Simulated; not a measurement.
# Relaxation around Lu on the Li site in LiLuF₄

Lu on the Li site in LiLuF₄, a crystal with space group C2/c: charge state +1, in a supercell of 48 atoms whose total spin moment was set to 1 μB. The atoms were relaxed with LDA.

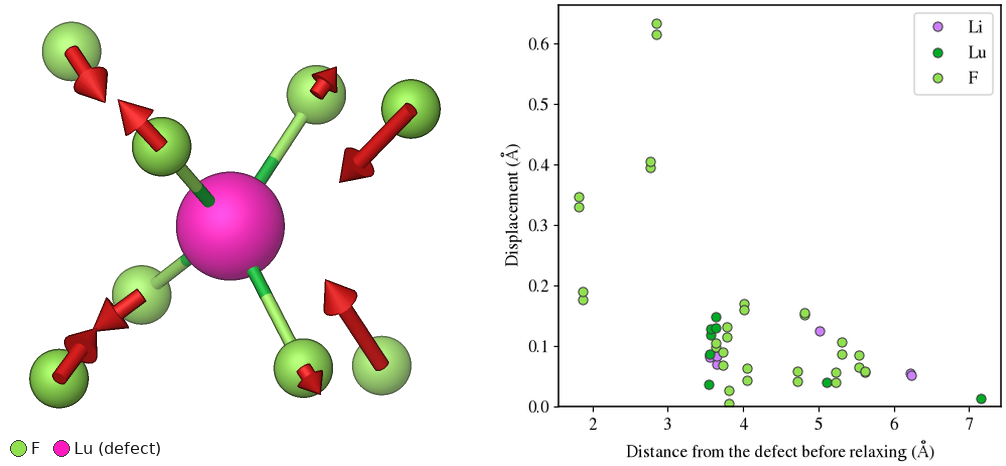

Left: the surroundings of the defect before relaxing, with arrows 2 times as long as the displacements. Right: how far each other atom moves.

The nearest neighbours of the Lu atom are four F. Their distance from it grows from 1.84 to 2.06 Å on average. The largest displacement of another atom is 0.63 Å; beyond 3.5 Å, half the shortest distance between a defect and its periodic image, no atom moves by more than 0.18 Å.

Measured cost: 2.9 min on 4 threads of Arm Neoverse V2, shared host (relaxation of atoms, LDA, spin-polarised, Li7Lu9F32, 48 atoms, charge +1, k-mesh 1×1×1, cutoff 420 eV).
